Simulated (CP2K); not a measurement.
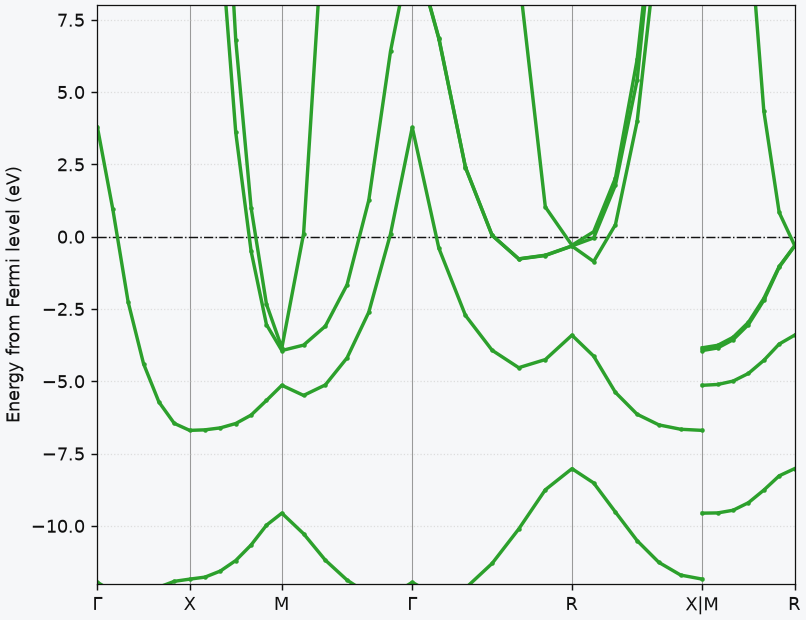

Band structure. Energies are counted from the Fermi level. The path has few k points, so lines between them are rough.

System: MgTl, space group P1, 2 atoms in the cell, atoms moved at random, drawn with an rms of 0.1 Å.

```xyz
2
Lattice="3.6280 0.0000 0.0000 0.0000 3.6280 0.0000 0.0000 0.0000 3.6280" Properties=species:S:1:pos:R:3 pbc="T T T"
Tl    1.7789    1.7834    1.8009
Mg    0.0231    0.0625   -0.0266
```

Level of theory: GFN1-xTB, tight-binding parameters, no spin polarisation, no spin-orbit coupling, 6×6×6 k mesh, Fermi-Dirac smearing of 0.1 eV; code CP2K 2026.2.

### Metal, semiconductor or insulator?

A metal: bands cross the Fermi level along this path.

### Which levels at Γ lie nearest to the Fermi level?

At Γ the nearest levels lie 11.95 eV below and 3.78 eV above the Fermi level.

Spin-orbit coupling is left out, which matters for Tl. The cell is at 24 GPa in this functional. Bands are joined in order of energy, so crossings between the computed points show as kinks or gaps. In reduced coordinates of the cell that was run, X is (0, 0.5, 0), M is (0.5, 0.5, 0) and R is (0.5, 0.5, 0.5).

The GFN1-xTB band structure behind this (2 atoms in its input) took 4.8 s of wall time on one thread of Intel Xeon Platinum 8375C (Ice Lake). Command: `OMP_NUM_THREADS=1 cp2k.psmp -i mgtl_bands.inp -o mgtl_bands.out`. The host was shared with other jobs, which can slow a run.
